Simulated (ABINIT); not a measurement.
AlAs (F-43m): refractive index against wavelength

The refractive index of AlAs (F-43m) below the direct gap (2.04 eV on the mesh) is read from one computed spectrum, n = √(Re ε).

Cell: a, b, c = 4.003, 4.003, 4.003 Å (primitive vectors), 2 atoms.

Method: ABINIT 10.8.3, PBE, independent particles, k-mesh 11×11×11, Lorentzian half width 0.05 eV.

Launch of the response step: `optic optic.abi`. The run took 34 s, its band step included, on 4 threads of AMD EPYC 9R45 96-Core Processor (Zen 5) (shared host).

```tsv
wavelength (nm)	photon energy E (eV)	n
3000	0.413	3.1577
2000	0.620	3.1754
1550	0.800	3.1974
1310	0.946	3.2202
1064	1.165	?
850	1.459	3.3449
```

In the single-oscillator model n² − 1 = E₀E_d/(E₀² − E²), so 1/(n² − 1) = E₀/E_d − E²/(E₀E_d) is linear in E².

Working, on the rows shown:

| x = E² (eV²) | y = 1/(n² − 1) |
| --- | --- |
| 0.170801 | 0.111469 |
| 0.384302 | 0.110094 |
| 0.639837 | 0.10842 |
| 0.895757 | 0.106727 |
| 2.12762 | 0.0981513 |

Means: x̄ = 0.84366, ȳ = 0.10697. Σ(x − x̄)(y − ȳ) = -0.01609, Σ(x − x̄)² = 2.357. Slope = -0.01609 / 2.357 = -0.006829; intercept = ȳ − slope · x̄ = 0.11273. Turned back into n, the line misses the rows shown by at most 0.0015.

Task: Predict the last column of the withheld row from the fit.

Result: At x = 1.3578 the line gives y = 0.10346, that is 3.2658. The run gave 3.2638, so the interpolation is off by 0.002, 1.1 % of the range in the table.

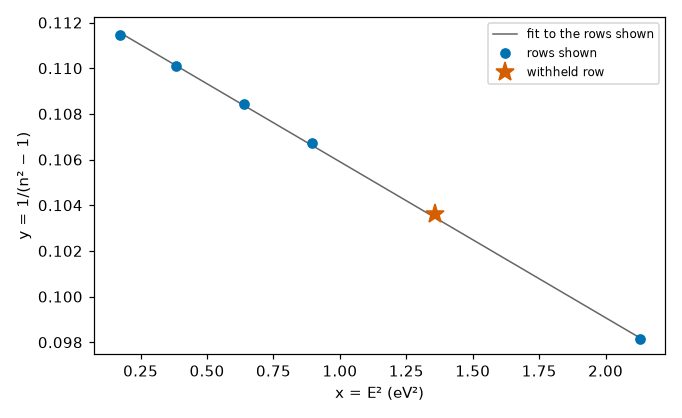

Refitted with all rows, the slope is -0.006806 and the intercept 0.11274. These give E₀ = √(intercept/−slope) = 4.07 eV and E_d = E₀/intercept = 36.1 eV; E₀ is 2.0 times the direct gap. The electronic limit at long wavelengths, without lattice vibrations, is n = √(1 + 1/intercept) = 3.142. Excitons are left out and so are local fields; PBE gaps are as a rule too small. The values come from a sum over the points of one k-mesh and carry its error, which grows as the direct gap shrinks. Spin-orbit coupling is left out.

[Logs are printed without paths, hosts, clocks, repeated set-up lines and the standing remarks that a program may print on its own settings, such as how far it seeks lower states.]
